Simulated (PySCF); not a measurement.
# HNO3 (peroxynitrous acid) at B2PLYP/aug-cc-pVDZ

Aim: the vertical singlet–triplet gap of HNO3 (peroxynitrous acid) at B2PLYP/aug-cc-pVDZ, from 2 runs. 

The results are computed with PySCF 2.14.0.

### Step 1. The system as given

HNO3 has 5 atoms, charge 0, and is taken as a singlet. SMILES: `O=NOO`. The coordinates come from a GFN2-xTB relaxation. This is one conformer, not always the lowest.

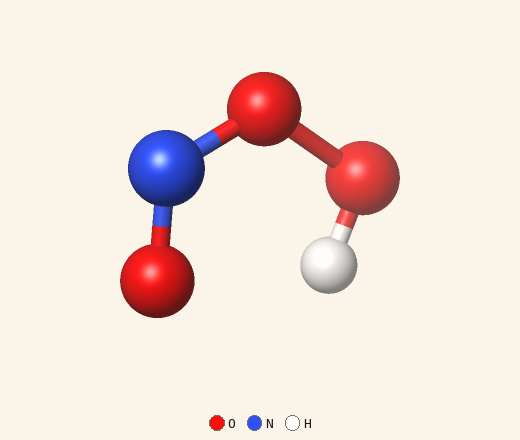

Viewed from a chosen angle; oxygen red, nitrogen blue, hydrogen white.

### Step 2. A single-point energy at B2PLYP/aug-cc-pVDZ

Contents of job.py:

```python
from pyscf import gto, dft, mp

mol = gto.M(
    atom='''
O      0.065910    -0.913420     1.047340
N     -0.887330    -0.616080     0.379900
O     -0.768700     0.249290    -0.545570
O      0.510450     0.860430    -0.776300
H      1.079670     0.419780    -0.105350
''',
    basis='aug-cc-pvdz',
    max_memory=1860,
    charge=0,
    spin=0,
    verbose=4,
)

calc0 = dft.RKS(mol)
calc0.xc = '0.53*HF + 0.47*B88, 0.73*LYP'
calc0.conv_tol = 1e-10
calc0.grids.level = 0
calc0.kernel()
if not calc0.converged:
    calc0 = calc0.newton().run(calc0.mo_coeff, calc0.mo_occ)

pt = mp.MP2(calc0, frozen=4).run()
energy = calc0.e_tot + 0.27 * pt.e_corr
print('PT2 part  %.8f' % (0.27 * pt.e_corr))
print('E(%s) = %.9f' % ('B2PLYP', energy))
```

Launch:

```console
OMP_NUM_THREADS=1 python job.py
```

The log of the run:

```text
PySCF version 2.14.0

[INPUT] num. atoms = 5
[INPUT] num. electrons = 32
[INPUT] charge = 0
[INPUT] spin (= nelec alpha-beta = 2S) = 0
[INPUT] symmetry False subgroup None
[INPUT] Mole.unit = angstrom
[INPUT] Symbol           X                Y                Z      unit          X                Y                Z       unit  Magmom
[INPUT]  1 O      0.065910000000  -0.913420000000   1.047340000000 AA    0.124551848870  -1.726113636700   1.979185759302 Bohr   0.0
[INPUT]  2 N     -0.887330000000  -0.616080000000   0.379900000000 AA   -1.676810682110  -1.164222470822   0.717906954722 Bohr   0.0
[INPUT]  3 O     -0.768700000000   0.249290000000  -0.545570000000 AA   -1.452632471953   0.471089825593  -1.030977881779 Bohr   0.0
[INPUT]  4 O      0.510450000000   0.860430000000  -0.776300000000 AA    0.964610700284   1.625977049360  -1.466994390500 Bohr   0.0
[INPUT]  5 H      1.079670000000   0.419780000000  -0.105350000000 AA    2.040280604909   0.793269232570  -0.199082647223 Bohr   0.0

nuclear repulsion = 123.36913817841
number of shells = 37
number of NR pGTOs = 151
number of NR cGTOs = 101
basis = aug-cc-pvdz
ecp = {}

******** <class 'pyscf.dft.rks.RKS'> ********
method = RKS
initial guess = minao
damping factor = 0
level_shift factor = 0
DIIS = <class 'pyscf.scf.diis.CDIIS'>
diis_start_cycle = 1
diis_space = 8
diis_damp = 0
SCF conv_tol = 1e-10
SCF conv_tol_grad = None
SCF max_cycles = 50
direct_scf = True
direct_scf_tol = 1e-13
XC library pyscf.dft.libxc version 7.0.0
    S. Lehtola, C. Steigemann, M. J.T. Oliveira, and M. A.L. Marques.,  SoftwareX 7, 1–5 (2018)
XC functionals = 0.53*HF + 0.47*B88, 0.73*LYP
    A. D. Becke.,  Phys. Rev. A 38, 3098 (1988)
    C. Lee, W. Yang, and R. G. Parr.,  Phys. Rev. B 37, 785 (1988)
    B. Miehlich, A. Savin, H. Stoll, and H. Preuss.,  Chem. Phys. Lett. 157, 200 (1989)
radial grids:
    Treutler-Ahlrichs [JCP 102, 346 (1995); DOI:10.1063/1.469408] (M4) radial grids

becke partition: Becke, JCP 88, 2547 (1988); DOI:10.1063/1.454033
pruning grids: <function nwchem_prune>
grids dens level: 0
symmetrized grids: False
atomic radii adjust function: <function treutler_atomic_radii_adjust>
small_rho_cutoff = 0
Set gradient conv threshold to 1e-05
Initial guess from minao.
tot grids = 4944
init E= -281.049023982044
  HOMO = -0.294941162877369  LUMO = -0.0685854848183762  gap/eV = 6.15945
cycle= 1 E= -280.2413067291  delta_E= 0.808  |g|= 0.883  |ddm|= 2.58
  HOMO = -0.368483876661382  LUMO = -0.11568530163879  gap/eV = 6.87900
cycle= 2 E= -280.021469464579  delta_E= 0.22  |g|= 1.44  |ddm|= 1.44
  HOMO = -0.402491559476235  LUMO = -0.0512142058419167  gap/eV = 9.55874
cycle= 3 E= -280.390815982164  delta_E= -0.369  |g|= 0.16  |ddm|= 0.931
  HOMO = -0.379244278234168  LUMO = -0.026698026393202  gap/eV = 9.59327
cycle= 4 E= -280.394442583544  delta_E= -0.00363  |g|=  0.1  |ddm|= 0.174
  HOMO = -0.385836600735602  LUMO = -0.0280739188613488  gap/eV = 9.73522
cycle= 5 E= -280.396417930522  delta_E= -0.00198  |g|= 0.0163  |ddm|= 0.0803
  HOMO = -0.387891159621025  LUMO = -0.0280495959196161  gap/eV = 9.79179
cycle= 6 E= -280.396516341565  delta_E= -9.84e-05  |g|= 0.0052  |ddm|= 0.0227
  HOMO = -0.387632097785962  LUMO = -0.027245813861648  gap/eV = 9.80661
cycle= 7 E= -280.396531199026  delta_E= -1.49e-05  |g|= 0.00215  |ddm|= 0.0119
  HOMO = -0.38789756556096  LUMO = -0.0274109495431238  gap/eV = 9.80934
cycle= 8 E= -280.396533041743  delta_E= -1.84e-06  |g|= 0.00101  |ddm|= 0.00428
  HOMO = -0.388005266168141  LUMO = -0.0274830279142142  gap/eV = 9.81031
cycle= 9 E= -280.3965332602  delta_E= -2.18e-07  |g|= 0.000315  |ddm|= 0.000992
  HOMO = -0.38797405815803  LUMO = -0.0274273674784133  gap/eV = 9.81098
cycle= 10 E= -280.396533292592  delta_E= -3.24e-08  |g|= 7.17e-05  |ddm|= 0.000502
  HOMO = -0.387982910194491  LUMO = -0.0274341280957726  gap/eV = 9.81103
cycle= 11 E= -280.396533294164  delta_E= -1.57e-09  |g|= 1.41e-05  |ddm|= 0.000104
  HOMO = -0.387984121452386  LUMO = -0.0274360422111402  gap/eV = 9.81101
cycle= 12 E= -280.396533294232  delta_E= -6.75e-11  |g|= 1.19e-05  |ddm|= 2.2e-05
  HOMO = -0.387984630379692  LUMO = -0.0274357835062675  gap/eV = 9.81103
cycle= 13 E= -280.396533294269  delta_E= -3.67e-11  |g|= 1.77e-06  |ddm|= 1.64e-05
  HOMO = -0.387984715130214  LUMO = -0.0274359548861325  gap/eV = 9.81103
Extra cycle  E= -280.396533294268  delta_E= 9.09e-13  |g|= 2.31e-06  |ddm|= 2.86e-06
converged SCF energy = -280.396533294268

******** <class 'pyscf.mp.mp2.RMP2'> ********
nocc = 12, nmo = 97
frozen orbitals 4
E(RMP2) = -281.378870497257  E_corr = -0.982337202989309
E(SCS-RMP2) = -281.338825121971  E_corr = -0.942291827703283
E_corr(same-spin) = -0.272899402942947
E_corr(oppo-spin) = -0.709437800046362
PT2 part  -0.26523104
E(B2PLYP) = -280.661764339
```

Run time: 3.3 s. Hardware: 1 thread of Arm Neoverse V1, shared host; peak memory 0.26 GiB.

### Step 3. The triplet, same level

Contents of mol.xyz:

```xyz
5
HNO3
O      0.065910    -0.913420     1.047340
N     -0.887330    -0.616080     0.379900
O     -0.768700     0.249290    -0.545570
O      0.510450     0.860430    -0.776300
H      1.079670     0.419780    -0.105350
```

Contents of job.py:

```python
from pyscf import gto, dft, mp

system = gto.M(
    atom='mol.xyz',
    charge=0,
    basis='aug-cc-pvdz',
    max_memory=1860,
    verbose=3,
    spin=2,
)

ks = dft.UKS(system, xc='0.53*HF + 0.47*B88, 0.73*LYP')
ks.grids.level = 0
ks.conv_tol = 1e-10
ks.kernel()
if not ks.converged:
    ks = ks.newton().run(ks.mo_coeff, ks.mo_occ)

pt = mp.MP2(ks, frozen=4).run()
etot = ks.e_tot + 0.27 * pt.e_corr
print('PT2 part  %.8f' % (0.27 * pt.e_corr))
print(f'total energy: {etot:.8f} hartree')
```

Launch:

```console
OMP_NUM_THREADS=1 python job.py
```

The log of the run:

```text
WARN: HOMO -0.0685854848183762 >= LUMO -0.294941162877369

converged SCF energy = -280.300289285551  <S^2> = 2.0180905  2S+1 = 3.0120362
E(UMP2) = -281.195932730652  E_corr = -0.895643445100663
E(SCS-UMP2) = -281.15577318725  E_corr = -0.855483901698574
PT2 part  -0.24182373
total energy: -280.54211302 hartree
```

It took 6.6 s on 1 thread of Arm Neoverse V1, shared host; peak memory 0.28 GiB.

### Step 4. Results

At B2PLYP/aug-cc-pVDZ, 4 core orbitals frozen:

| quantity | value |
| --- | --- |
| singlet: total energy | -280.66176 Eh |
| singlet: dipole moment (SCF part) | 0.87 D |
| singlet: HOMO energy (SCF part's orbitals) | -10.56 eV |
| singlet: LUMO energy (SCF part's orbitals) | -0.75 eV |
| singlet: HOMO–LUMO gap (SCF part's orbitals) | 9.81 eV |
| triplet: total energy | -280.54211 Eh |
| triplet: dipole moment (SCF part) | 1.15 D |
| triplet: HOMO energy (SCF part's orbitals) (highest over α and β) | -7.71 eV |
| triplet: LUMO energy (SCF part's orbitals) (lowest over α and β) | -3.43 eV |
| triplet: ⟨S²⟩ | 2.018 |
| vertical energy of the triplet above the singlet | 3.256 eV |

In words: At this shape the triplet lies 3.26 eV (314 kJ/mol) above the singlet.
